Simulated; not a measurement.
# Geometry relaxation of Ti12H (part 1 of 2)

- system: Ti12H (slab, 13 atoms in the cell)
- method: DFT PBE, scalar-relativistic, plane waves, PAW, PAW set soft_1, no spin polarisation

The structure derives from an entry of the Crystallography Open Database. The input holds or restrains some coordinates. Figures and captions count atoms from 1; the log counts them from 0 in places.

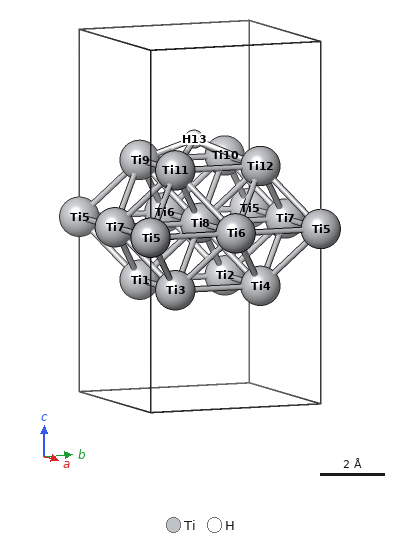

**Figure 1.** The structure as given in the input (ball-and-stick view of the cell of the calculation, with the vacuum cut short, seen slightly off an axis; atoms are numbered from 1 in the order of the input).

**Input file**
```yaml
crystal:
  lattice:
    - [5.8150893848, 0.0, 0.0]
    - [0.0, 5.8150893848, 0.0]
    - [0.0, 0.0, 19.3059824399]
  atoms:
    - { symbol: Ti, position: [0.25, 0.25, 0.2071896632] }
    - { symbol: Ti, position: [0.25, 0.75, 0.2071896632] }
    - { symbol: Ti, position: [0.75, 0.25, 0.2071896632] }
    - { symbol: Ti, position: [0.75, 0.75, 0.2071896632] }
    - { symbol: Ti, position: [0.0, 0.0, 0.3057583539] }
    - { symbol: Ti, position: [0.0, 0.5, 0.3057583539] }
    - { symbol: Ti, position: [0.5, 0.0, 0.3057583539] }
    - { symbol: Ti, position: [0.5, 0.5, 0.3057583539] }
    - { symbol: Ti, position: [0.25, 0.25, 0.4043297182] }
    - { symbol: Ti, position: [0.25, 0.75, 0.4043297182] }
    - { symbol: Ti, position: [0.75, 0.25, 0.4043297182] }
    - { symbol: Ti, position: [0.75, 0.75, 0.4043297182] }
    - { symbol: H, position: [0.4166666667, 0.5, 0.4406338622] }
basis:
  ecutwfc: 420
kpoints:
  mp_grid: { grid: [5, 5, 1] }
hamiltonian:
  xc: pbe
  pseudopotentials: { kind: paw, paw: { folder: soft_1 } }
scf:
  occupations: { method: gaussian, width: 0.1 }
output:
  forces: true
  eigenvalues: true
relax:
  adjacent_minimum: "off"
  f_tol: 0.025
  max_steps: 16
  constraints:
    - { sites: [0, 1, 2, 3, 4, 5, 6, 7, 8, 9, 10, 11] }
    - { sites: [12], fix: xy }
efield:
  axis: 3
  dipole_correction: true
  ramp_width: 0.04
```

Launched with:
```bash
dft run input.yaml --threads 4 --pin off --max-ram 12288MiB --backend cpu --events-out ev --progress --plain --runs-dir out
```

**What the program printed**
```
Engine: dft, x86_64-unknown-linux-gnu
Pseudopotentials: kind: paw
Pseudopotential: Ti, paw, valence charge 12, recommended cutoff 420 eV (normal), [file]
Pseudopotential: H, paw, valence charge 1, recommended cutoff 420 eV (normal), [file]
Functional definition: PBE
  parameter kappa = 0.804
  parameter beta = 0.06672455060314922
  exchange = pbe_x(kappa = kappa, mu = beta*pi^2/3)
  correlation = pbe_c(beta = beta)
Crystal: 13 atoms, lattice volume = 652.837 Å³
Basis set: ecut = 420 eV, 12829 PW (Γ), exchange–correlation on 80×80×270 points (8 copies of the dense FFT grid, shifted against one another)
Bands: 87, of which v1, the nominal top of the filled ones, is band 73 counted from 1 (72 counted from 0)
Symmetry: 2 space group operations
Space group: Pm (ITA 6), of the structure as read, at distance tolerance 8.7e-5 Å
k-points: 9 of 25 (time reversal used)
Non-local potential: Ti, projectors of the file, l = 0: 3, l = 1: 2, l = 2: 3, l = 3: 1
Non-local potential: H, projectors of the file, l = 0: 2, l = 1: 1
PAW form: soft (Blöchl's): semilocal exchange-correlation on the pseudo side does not see the compensation charge
PAW one-centre angular grid: Ti, 590 points (default); XC on 64 Gauss nodes
PAW one-centre angular grid: H, 110 points (default); XC on 64 Gauss nodes
Initial density: superposition of atomic densities (neutral atoms: chi_scale 0, normalization atom)
Initial wavefunctions: pseudopotential atomic-orbital guess
Functional: x = pbe(κ = 0.804, μ = 0.2195149727645171), c = pbe(β = 0.06672455060314922)
SCF iter   1: F=—  HF=-30022.369842 eV  |F-HF|=—  |Δ(HF+E_count)|=         —  Δρ=6.34e-2  dr2=1.61e2  ethr=3.10e-3  p=0.000 e·Å  D=5.86e-7 V/Å  ΔV_dip=-0.00 eV  dr2_dipole=2.81e-1  V_vac-E_F(+/−)=8.11/8.11 eV  ⟨swp⟩=11.1  Hψ=4249  notcnv=0
efield: sawtooth ramp at fractional position 0.8039 (placed from the atoms, in the widest stretch of the axis that holds none; the zero of the levels goes with the place), width 0.0400; the density the first Hamiltonian is built on has a dipole p = 0.000 e·Å; the dipole correction subtracts the counter field D = 5.86e-7 V/Å, which shifts the + side's vacuum level by -0.00 eV against the − side's; the planar-averaged density in the ramp window peaks in size at 7.4e-7 e/Å³
preconditioner: auto → LDOS  [metal: Δε(μ)=0.012 eV  Ē_g=3.026 eV  σ=0.100 eV  W_gap=0.07  n_scr=92 (ndim 8)  ℏωp=10.2 eV  f_vac=0.565  D(μ)=10.79/eV (n_scr^D=66)  β→1.0]
SCF iter   2: F=—  HF=-30045.871712 eV  |F-HF|=—  |Δ(HF+E_count)|=    2.35e1  Δρ=9.89e-2  dr2=1.07e3  ethr=3.10e-3  p=-0.887 e·Å  D=-2.46e-1 V/Å  ΔV_dip=4.75 eV  dr2_dipole=4.24e2  V_vac-E_F(+/−)=2.27/-2.48 eV  ⟨swp⟩=16.3  Hψ=7469  notcnv=0  defer=56  recentre
SCF iter   3: F=—  HF=-30008.477348 eV  |F-HF|=—  |Δ(HF+E_count)|=    3.74e1  Δρ=2.33e-2  dr2=2.99e1  ethr=3.10e-3  p=0.007 e·Å  D=1.88e-3 V/Å  ΔV_dip=-0.04 eV  dr2_dipole=3.62e-2  V_vac-E_F(+/−)=6.68/6.77 eV  ⟨swp⟩=12.6  Hψ=4414  notcnv=0  defer=28
SCF iter   4: F=—  HF=-30005.258345 eV  |F-HF|=—  |Δ(HF+E_count)|=    3.22e0  Δρ=1.33e-2  dr2=2.01e0  ethr=3.10e-3  p=0.409 e·Å  D=1.13e-1 V/Å  ΔV_dip=-2.19 eV  dr2_dipole=5.11e-1  V_vac-E_F(+/−)=4.11/6.30 eV  ⟨swp⟩=8.7  Hψ=2577  notcnv=0  defer=31
SCF iter   5: F=—  HF=-30005.094533 eV  |F-HF|=—  |Δ(HF+E_count)|=   1.64e-1  Δρ=4.98e-3  dr2=7.79e-1  ethr=1.39e-3  p=0.242 e·Å  D=6.71e-2 V/Å  ΔV_dip=-1.30 eV  dr2_dipole=3.81e-2  V_vac-E_F(+/−)=4.55/5.84 eV  ⟨swp⟩=7.9  Hψ=1844  notcnv=0  defer=29
SCF iter   6: F=—  HF=-30005.003659 eV  |F-HF|=—  |Δ(HF+E_count)|=   9.09e-2  Δρ=3.36e-3  dr2=1.32e-1  ethr=5.37e-4  p=0.017 e·Å  D=4.82e-3 V/Å  ΔV_dip=-0.09 eV  dr2_dipole=1.75e-5  V_vac-E_F(+/−)=4.10/4.20 eV  ⟨swp⟩=4.8  Hψ=1270  notcnv=0  defer=24
SCF iter   7: F=—  HF=-30005.001979 eV  |F-HF|=—  |Δ(HF+E_count)|=   1.68e-3  Δρ=2.39e-3  dr2=6.04e-2  ethr=9.09e-5  p=-0.029 e·Å  D=-7.95e-3 V/Å  ΔV_dip=0.15 eV  dr2_dipole=1.68e-3  V_vac-E_F(+/−)=3.89/3.74 eV  ⟨swp⟩=4.0  Hψ=1526  notcnv=0  defer=29
SCF iter   8: F=—  HF=-30005.004433 eV  |F-HF|=—  |Δ(HF+E_count)|=   2.45e-3  Δρ=5.97e-4  dr2=2.90e-3  ethr=4.17e-5  p=-0.004 e·Å  D=-1.11e-3 V/Å  ΔV_dip=0.02 eV  dr2_dipole=2.95e-5  V_vac-E_F(+/−)=3.94/3.92 eV  ⟨swp⟩=2.2  Hψ=1088  notcnv=0  defer=21
SCF iter   9: F=—  HF=-30005.008399 eV  |F-HF|=—  |Δ(HF+E_count)|=   3.97e-3  Δρ=4.31e-4  dr2=2.64e-3  ethr=2.00e-6  p=-0.003 e·Å  D=-8.48e-4 V/Å  ΔV_dip=0.02 eV  dr2_dipole=1.92e-5  V_vac-E_F(+/−)=3.94/3.93 eV  ⟨swp⟩=3.4  Hψ=1547  notcnv=0  defer=21
SCF iter  10: F=—  HF=-30005.008639 eV  |F-HF|=—  |Δ(HF+E_count)|=   2.41e-4  Δρ=1.30e-4  dr2=2.95e-4  ethr=1.82e-6  p=-0.010 e·Å  D=-2.75e-3 V/Å  ΔV_dip=0.05 eV  dr2_dipole=3.40e-5  V_vac-E_F(+/−)=3.94/3.89 eV  ⟨swp⟩=2.0  Hψ=961  notcnv=0  defer=21
SCF iter  11: F=—  HF=-30005.008762 eV  |F-HF|=—  |Δ(HF+E_count)|=   1.23e-4  Δρ=6.71e-5  dr2=7.58e-5  ethr=2.03e-7  p=-0.011 e·Å  D=-3.14e-3 V/Å  ΔV_dip=0.06 eV  dr2_dipole=3.43e-6  V_vac-E_F(+/−)=3.94/3.88 eV  ⟨swp⟩=2.6  Hψ=991  notcnv=0  defer=21
SCF iter  12: F=-30005.008771 eV  HF=-30005.008773 eV  |F-HF|=2.59e-6  |Δ(HF+E_count)|=   1.16e-5  Δρ=2.24e-5  dr2=1.19e-5  ethr=1.08e-8  p=-0.011 e·Å  D=-3.14e-3 V/Å  ΔV_dip=0.06 eV  dr2_dipole=3.25e-6  V_vac-E_F(+/−)=3.94/3.88 eV  ⟨swp⟩=23.7  Hψ=5566  notcnv=0
SCF 1 converged in 12 iterations: F = -30005.008771 eV  dr2 = 1.19e-5
  greatest PAW one-centre occupation: 0.999 electrons in one spin orbital (limit 2), on the Ti atom at site 6 (counted from 0), in its partial waves of l = 0
relax step   1: F+E_penalty+E_count = -30005.00877088 eV  Δ(F+E_penalty+E_count) = +0.000e0 eV  max|allowed force component| = 4.439e-1 eV/Å  Δτ_max = 0.0000 Å  (12 SCF iters, dr2 threshold 1.56e-5 eV, accepted)
Initial density: handed on by an earlier stage of this run
Initial wavefunctions: those handed on with the density
iter 1 solved again at ethr=7.02e-5 eV; its pass at ethr=3.10e-3 eV (dr2=1.02e-1 eV) is discarded
SCF iter   1: F=—  HF=-30005.087503 eV  |F-HF|=—  |Δ(HF+E_count)|=         —  Δρ=3.32e-3  dr2=8.29e-2  ethr=7.02e-5  p=-0.011 e·Å  D=-3.14e-3 V/Å  ΔV_dip=0.06 eV  dr2_dipole=8.53e-4  V_vac-E_F(+/−)=3.93/3.87 eV  ⟨swp⟩=1.8  Hψ=2274  notcnv=0  defer=15
efield: sawtooth ramp at fractional position 0.8039 (handed on by an earlier solve), width 0.0400; the density the first Hamiltonian is built on has a dipole p = -0.011 e·Å; the dipole correction subtracts the counter field D = -3.14e-3 V/Å, which shifts the + side's vacuum level by +0.06 eV against the − side's; the planar-averaged density in the ramp window peaks in size at 2.7e-6 e/Å³
preconditioner: auto → LDOS  [metal: Δε(μ)=0.025 eV  Ē_g=2.274 eV  σ=0.100 eV  W_gap=0.14  n_scr=92 (ndim 8)  ℏωp=10.2 eV  f_vac=0.584  D(μ)=27.25/eV (n_scr^D=252)  β→1.0]
SCF iter   2: F=—  HF=-30005.074202 eV  |F-HF|=—  |Δ(HF+E_count)|=   1.33e-2  Δρ=1.14e-3  dr2=1.97e-2  ethr=5.72e-5  p=-0.019 e·Å  D=-5.17e-3 V/Å  ΔV_dip=0.10 eV  dr2_dipole=5.43e-3  V_vac-E_F(+/−)=3.96/3.86 eV  ⟨swp⟩=2.0  Hψ=986  notcnv=0  defer=15
SCF iter   3: F=—  HF=-30005.074979 eV  |F-HF|=—  |Δ(HF+E_count)|=   7.77e-4  Δρ=6.33e-4  dr2=4.12e-3  ethr=1.36e-5  p=-0.017 e·Å  D=-4.60e-3 V/Å  ΔV_dip=0.09 eV  dr2_dipole=5.90e-8  V_vac-E_F(+/−)=3.95/3.86 eV  ⟨swp⟩=2.1  Hψ=1007  notcnv=0  defer=15
SCF iter   4: F=—  HF=-30005.075081 eV  |F-HF|=—  |Δ(HF+E_count)|=   1.02e-4  Δρ=2.27e-4  dr2=5.44e-4  ethr=2.84e-6  p=-0.018 e·Å  D=-4.96e-3 V/Å  ΔV_dip=0.10 eV  dr2_dipole=3.92e-6  V_vac-E_F(+/−)=3.96/3.86 eV  ⟨swp⟩=2.6  Hψ=1040  notcnv=0  defer=15
SCF iter   5: F=—  HF=-30005.075048 eV  |F-HF|=—  |Δ(HF+E_count)|=   3.31e-5  Δρ=5.94e-5  dr2=5.39e-5  ethr=3.75e-7  p=-0.019 e·Å  D=-5.18e-3 V/Å  ΔV_dip=0.10 eV  dr2_dipole=3.48e-6  V_vac-E_F(+/−)=3.96/3.86 eV  ⟨swp⟩=2.7  Hψ=993  notcnv=0  defer=15
SCF iter   6: F=—  HF=-30005.075051 eV  |F-HF|=—  |Δ(HF+E_count)|=   3.67e-6  Δρ=3.05e-5  dr2=2.30e-5  ethr=8.49e-9  p=-0.019 e·Å  D=-5.30e-3 V/Å  ΔV_dip=0.10 eV  dr2_dipole=2.78e-6  V_vac-E_F(+/−)=3.96/3.86 eV  ⟨swp⟩=15.0  Hψ=3407  notcnv=0
SCF iter   7: F=-30005.075054 eV  HF=-30005.075055 eV  |F-HF|=1.26e-6  |Δ(HF+E_count)|=   4.12e-6  Δρ=1.37e-5  dr2=3.16e-6  ethr=8.49e-9  p=-0.020 e·Å  D=-5.41e-3 V/Å  ΔV_dip=0.10 eV  dr2_dipole=8.60e-8  V_vac-E_F(+/−)=3.96/3.86 eV  ⟨swp⟩=6.3  Hψ=2421  notcnv=0
SCF 2 converged in 7 iterations: F = -30005.075054 eV  dr2 = 3.16e-6
relax step   2: F+E_penalty+E_count = -30005.07505419 eV  Δ(F+E_penalty+E_count) = -6.628e-2 eV  max|allowed force component| = 1.982e-1 eV/Å  Δτ_max = 0.1971 Å  (7 SCF iters, dr2 threshold 1.23e-5 eV, accepted)
SCF iter   1: F=—  HF=-30005.090504 eV  |F-HF|=—  |Δ(HF+E_count)|=         —  Δρ=2.76e-3  dr2=6.88e-2  ethr=4.60e-4  p=-0.020 e·Å  D=-5.41e-3 V/Å  ΔV_dip=0.10 eV  dr2_dipole=1.56e-3  V_vac-E_F(+/−)=3.96/3.85 eV  ⟨swp⟩=2.3  Hψ=1320  notcnv=0  defer=15
efield: sawtooth ramp at fractional position 0.8039 (handed on by an earlier solve), width 0.0400; the density the first Hamiltonian is built on has a dipole p = -0.020 e·Å; the dipole correction subtracts the counter field D = -5.41e-3 V/Å, which shifts the + side's vacuum level by +0.10 eV against the − side's; the planar-averaged density in the ramp window peaks in size at 2.0e-6 e/Å³
preconditioner: auto → LDOS  [metal: Δε(μ)=0.042 eV  Ē_g=2.266 eV  σ=0.100 eV  W_gap=0.23  n_scr=92 (ndim 8)  ℏωp=10.2 eV  f_vac=0.583  D(μ)=27.00/eV (n_scr^D=228)  β→1.0]
SCF iter   2: F=—  HF=-30005.081277 eV  |F-HF|=—  |Δ(HF+E_count)|=   9.23e-3  Δρ=1.00e-3  dr2=1.09e-2  ethr=4.75e-5  p=-0.029 e·Å  D=-7.99e-3 V/Å  ΔV_dip=0.15 eV  dr2_dipole=1.36e-3  V_vac-E_F(+/−)=4.00/3.85 eV  ⟨swp⟩=2.0  Hψ=1131  notcnv=0  defer=15
SCF iter   3: F=—  HF=-30005.081578 eV  |F-HF|=—  |Δ(HF+E_count)|=   3.02e-4  Δρ=5.56e-4  dr2=3.11e-3  ethr=7.48e-6  p=-0.028 e·Å  D=-7.80e-3 V/Å  ΔV_dip=0.15 eV  dr2_dipole=5.32e-6  V_vac-E_F(+/−)=4.00/3.84 eV  ⟨swp⟩=2.3  Hψ=1380  notcnv=0  defer=15
SCF iter   4: F=—  HF=-30005.081413 eV  |F-HF|=—  |Δ(HF+E_count)|=   1.65e-4  Δρ=1.74e-4  dr2=3.65e-4  ethr=2.15e-6  p=-0.029 e·Å  D=-8.17e-3 V/Å  ΔV_dip=0.16 eV  dr2_dipole=1.05e-6  V_vac-E_F(+/−)=4.00/3.84 eV  ⟨swp⟩=2.6  Hψ=1008  notcnv=0  defer=15
SCF iter   5: F=—  HF=-30005.081635 eV  |F-HF|=—  |Δ(HF+E_count)|=   2.22e-4  Δρ=6.50e-5  dr2=8.08e-5  ethr=2.52e-7  p=-0.030 e·Å  D=-8.41e-3 V/Å  ΔV_dip=0.16 eV  dr2_dipole=6.06e-6  V_vac-E_F(+/−)=4.00/3.84 eV  ⟨swp⟩=2.0  Hψ=1004  notcnv=0  defer=15
SCF iter   6: F=—  HF=-30005.081640 eV  |F-HF|=—  |Δ(HF+E_count)|=   4.20e-6  Δρ=2.85e-5  dr2=1.91e-5  ethr=5.57e-8  p=-0.031 e·Å  D=-8.55e-3 V/Å  ΔV_dip=0.17 eV  dr2_dipole=1.91e-6  V_vac-E_F(+/−)=4.01/3.84 eV  ⟨swp⟩=2.0  Hψ=990  notcnv=0  defer=15
SCF iter   7: F=—  HF=-30005.081642 eV  |F-HF|=—  |Δ(HF+E_count)|=   2.51e-6  Δρ=1.32e-5  dr2=2.49e-6  ethr=1.32e-8  p=-0.031 e·Å  D=-8.67e-3 V/Å  ΔV_dip=0.17 eV  dr2_dipole=3.95e-8  V_vac-E_F(+/−)=4.01/3.84 eV  ⟨swp⟩=2.0  Hψ=1000  notcnv=0  defer=15
SCF iter   8: F=-30005.081643 eV  HF=-30005.081643 eV  |F-HF|=4.86e-8  |Δ(HF+E_count)|=   7.05e-7  Δρ=5.33e-6  dr2=2.97e-7  ethr=1.69e-9  p=-0.031 e·Å  D=-8.73e-3 V/Å  ΔV_dip=0.17 eV  dr2_dipole=3.12e-9  V_vac-E_F(+/−)=4.01/3.84 eV  ⟨swp⟩=14.7  Hψ=2918  notcnv=0
SCF 3 converged in 8 iterations: F = -30005.081643 eV  dr2 = 2.97e-7
relax step   3: F+E_penalty+E_count = -30005.08164283 eV  Δ(F+E_penalty+E_count) = -6.589e-3 eV  max|allowed force component| = 1.340e-1 eV/Å  Δτ_max = 0.1768 Å  (8 SCF iters, dr2 threshold 2.46e-6 eV, accepted)
SCF iter   1: F=—  HF=-30005.087527 eV  |F-HF|=—  |Δ(HF+E_count)|=         —  Δρ=1.18e-3  dr2=1.09e-2  ethr=9.29e-5  p=-0.031 e·Å  D=-8.73e-3 V/Å  ΔV_dip=0.17 eV  dr2_dipole=2.07e-5  V_vac-E_F(+/−)=4.01/3.84 eV  ⟨swp⟩=2.0  Hψ=1297  notcnv=0  defer=12
efield: sawtooth ramp at fractional position 0.8039 (handed on by an earlier solve), width 0.0400; the density the first Hamiltonian is built on has a dipole p = -0.031 e·Å; the dipole correction subtracts the counter field D = -8.73e-3 V/Å, which shifts the + side's vacuum level by +0.17 eV against the − side's; the planar-averaged density in the ramp window peaks in size at 2.1e-6 e/Å³
preconditioner: auto → LDOS  [metal: Δε(μ)=0.036 eV  Ē_g=2.269 eV  σ=0.100 eV  W_gap=0.20  n_scr=92 (ndim 8)  ℏωp=10.2 eV  f_vac=0.584  D(μ)=27.46/eV (n_scr^D=252)  β→1.0]
SCF iter   2: F=—  HF=-30005.085677 eV  |F-HF|=—  |Δ(HF+E_count)|=   1.85e-3  Δρ=4.00e-4  dr2=2.68e-3  ethr=7.49e-6  p=-0.027 e·Å  D=-7.49e-3 V/Å  ΔV_dip=0.14 eV  dr2_dipole=6.74e-4  V_vac-E_F(+/−)=3.99/3.84 eV  ⟨swp⟩=2.1  Hψ=1133  notcnv=0  defer=12
SCF iter   3: F=—  HF=-30005.086057 eV  |F-HF|=—  |Δ(HF+E_count)|=   3.80e-4  Δρ=2.36e-4  dr2=6.69e-4  ethr=1.85e-6  p=-0.027 e·Å  D=-7.61e-3 V/Å  ΔV_dip=0.15 eV  dr2_dipole=2.14e-5  V_vac-E_F(+/−)=3.99/3.84 eV  ⟨swp⟩=2.1  Hψ=1015  notcnv=0  defer=12
SCF iter   4: F=—  HF=-30005.086032 eV  |F-HF|=—  |Δ(HF+E_count)|=   2.58e-5  Δρ=8.97e-5  dr2=9.06e-5  ethr=4.62e-7  p=-0.027 e·Å  D=-7.45e-3 V/Å  ΔV_dip=0.14 eV  dr2_dipole=5.28e-8  V_vac-E_F(+/−)=3.99/3.84 eV  ⟨swp⟩=2.7  Hψ=1022  notcnv=0  defer=12
SCF iter   5: F=—  HF=-30005.086028 eV  |F-HF|=—  |Δ(HF+E_count)|=   3.61e-6  Δρ=2.80e-5  dr2=1.20e-5  ethr=6.25e-8  p=-0.027 e·Å  D=-7.35e-3 V/Å  ΔV_dip=0.14 eV  dr2_dipole=1.09e-6  V_vac-E_F(+/−)=3.99/3.84 eV  ⟨swp⟩=2.3  Hψ=984  notcnv=0  defer=12
SCF iter   6: F=—  HF=-30005.086028 eV  |F-HF|=—  |Δ(HF+E_count)|=   2.91e-7  Δρ=1.28e-5  dr2=4.26e-6  ethr=2.47e-9  p=-0.026 e·Å  D=-7.30e-3 V/Å  ΔV_dip=0.14 eV  dr2_dipole=7.14e-7  V_vac-E_F(+/−)=3.99/3.84 eV  ⟨swp⟩=13.4  Hψ=3075  notcnv=0
SCF iter   7: F=-30005.086029 eV  HF=-30005.086029 eV  |F-HF|=2.51e-7  |Δ(HF+E_count)|=   5.34e-7  Δρ=5.74e-6  dr2=5.35e-7  ethr=2.47e-9  p=-0.026 e·Å  D=-7.26e-3 V/Å  ΔV_dip=0.14 eV  dr2_dipole=1.42e-8  V_vac-E_F(+/−)=3.99/3.85 eV  ⟨swp⟩=4.8  Hψ=2127  notcnv=0
SCF 4 converged in 7 iterations: F = -30005.086029 eV  dr2 = 5.35e-7
relax step   4: F+E_penalty+E_count = -30005.08602870 eV  Δ(F+E_penalty+E_count) = -4.386e-3 eV  max|allowed force component| = 2.041e-2 eV/Å  Δτ_max = 0.0782 Å  (7 SCF iters, dr2 threshold 3.58e-6 eV, accepted)
iter 1 solved again at ethr=3.30e-10 eV; its pass at ethr=3.10e-3 eV (dr2=4.78e-7 eV) is discarded
SCF iter   1: F=—  HF=-30005.085624 eV  |F-HF|=—  |Δ(HF+E_count)|=         —  Δρ=5.73e-6  dr2=4.82e-7  ethr=3.30e-10  p=-0.026 e·Å  D=-7.26e-3 V/Å  ΔV_dip=0.14 eV  dr2_dipole=5.06e-9  V_vac-E_F(+/−)=3.99/3.85 eV  ⟨swp⟩=1.1  Hψ=1891  notcnv=0
efield: sawtooth ramp at fractional position 0.8039 (handed on by an earlier solve), width 0.0400; the density the first Hamiltonian is built on has a dipole p = -0.026 e·Å; the dipole correction subtracts the counter field D = -7.26e-3 V/Å, which shifts the + side's vacuum level by +0.14 eV against the − side's; the planar-averaged density in the ramp window peaks in size at 2.0e-6 e/Å³
preconditioner: auto → LDOS  [metal: Δε(μ)=0.036 eV  Ē_g=2.269 eV  σ=0.100 eV  W_gap=0.20  n_scr=92 (ndim 8)  ℏωp=10.2 eV  f_vac=0.584  D(μ)=27.34/eV (n_scr^D=252)  β→1.0]
SCF iter   2: F=—  HF=-30005.086029 eV  |F-HF|=—  |Δ(HF+E_count)|=   4.05e-4  Δρ=6.55e-6  dr2=5.39e-7  ethr=3.30e-10  p=-0.026 e·Å  D=-7.23e-3 V/Å  ΔV_dip=0.14 eV  dr2_dipole=2.89e-8  V_vac-E_F(+/−)=3.99/3.85 eV  ⟨swp⟩=2.3  Hψ=1229  notcnv=0
SCF iter   3: F=—  HF=-30005.086029 eV  |F-HF|=—  |Δ(HF+E_count)|=   4.34e-9  Δρ=2.73e-6  dr2=1.16e-7  ethr=3.30e-10  p=-0.026 e·Å  D=-7.23e-3 V/Å  ΔV_dip=0.14 eV  dr2_dipole=5.03e-9  V_vac-E_F(+/−)=3.99/3.85 eV  ⟨swp⟩=2.0  Hψ=953  notcnv=0
SCF iter   4: F=-30005.086029 eV  HF=-30005.086029 eV  |F-HF|=2.88e-8  |Δ(HF+E_count)|=   2.11e-8  Δρ=1.67e-6  dr2=2.94e-8  ethr=6.90e-11  p=-0.026 e·Å  D=-7.22e-3 V/Å  ΔV_dip=0.14 eV  dr2_dipole=1.03e-9  V_vac-E_F(+/−)=3.98/3.85 eV  ⟨swp⟩=5.2  Hψ=2380  notcnv=0
SCF 5 converged in 4 iterations: F = -30005.086029 eV  dr2 = 2.94e-8
relax step   5: F+E_penalty+E_count = -30005.08602907 eV  Δ(F+E_penalty+E_count) = -3.763e-7 eV  max|allowed force component| = 2.047e-2 eV/Å  Δτ_max = 0.0000 Å  (4 SCF iters, accepted)
```

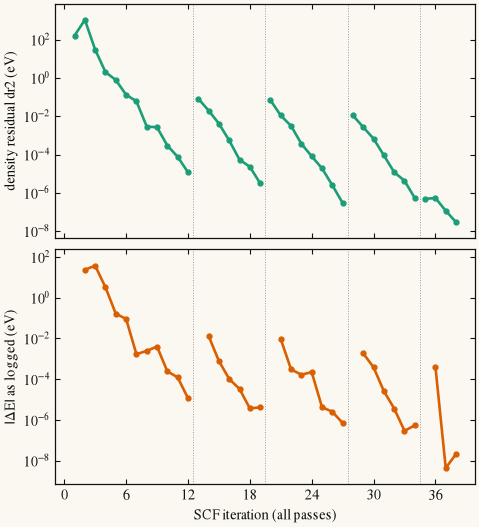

**Figure 2.** Convergence of the self-consistent field: density residual dr2 and size of the energy change against the SCF iteration. The dotted lines part the SCF passes of the relaxation: geometry steps, rejected trials and re-solves on a re-selected basis. The 5 passes take 4 to 12 iterations each, 38 in all.

Run time: a run of the PBE relaxation behind this (13 atoms in its input) took 27 s of wall time on 4 threads of AMD EPYC 9R45 (Zen 5), with a peak memory of 1.6 GiB. The host was shared, and the program was a development build.
